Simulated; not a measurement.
# Migration path: V_H in MgH₂

An H vacancy in MgH₂ (Pbcn), in a supercell of 48 atoms with charge +1. A path for an H atom between two relaxed sites was found by the nudged elastic band method with three images, the highest of which climbs to the saddle (r²SCAN). Points are images; the line only guides the eye.

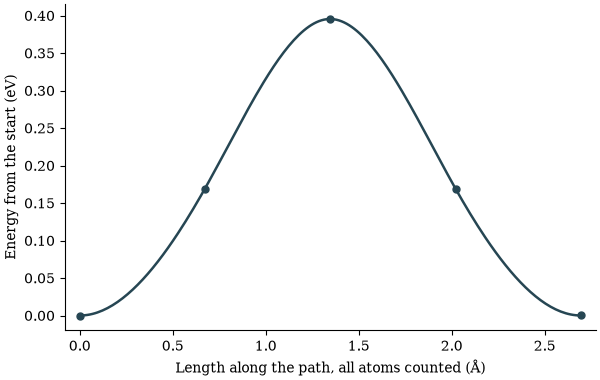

The barrier is 0.40 eV, the same both ways to within 0.01 eV. At the highest image the moving H atom is 1.96 Å from its nearest neighbour, a Mg atom, against 1.93 Å at the start. With an assumed attempt frequency of 10¹³ per second, that means about 3.2 × 10¹⁰ hops per second at 800 K. No image-charge correction is applied; it largely cancels along a path at fixed charge. The host's structure is taken as given; whether MgH₂ has it at room conditions isn't tested.

Unless a measurement is named, the values are calculated.

Measured cost: 95 s on 4 threads of Arm Neoverse V1, shared host (nudged elastic band, r2SCAN, Mg16H31, 47 atoms, charge +1, k-mesh 1×1×1, cutoff 500 eV).
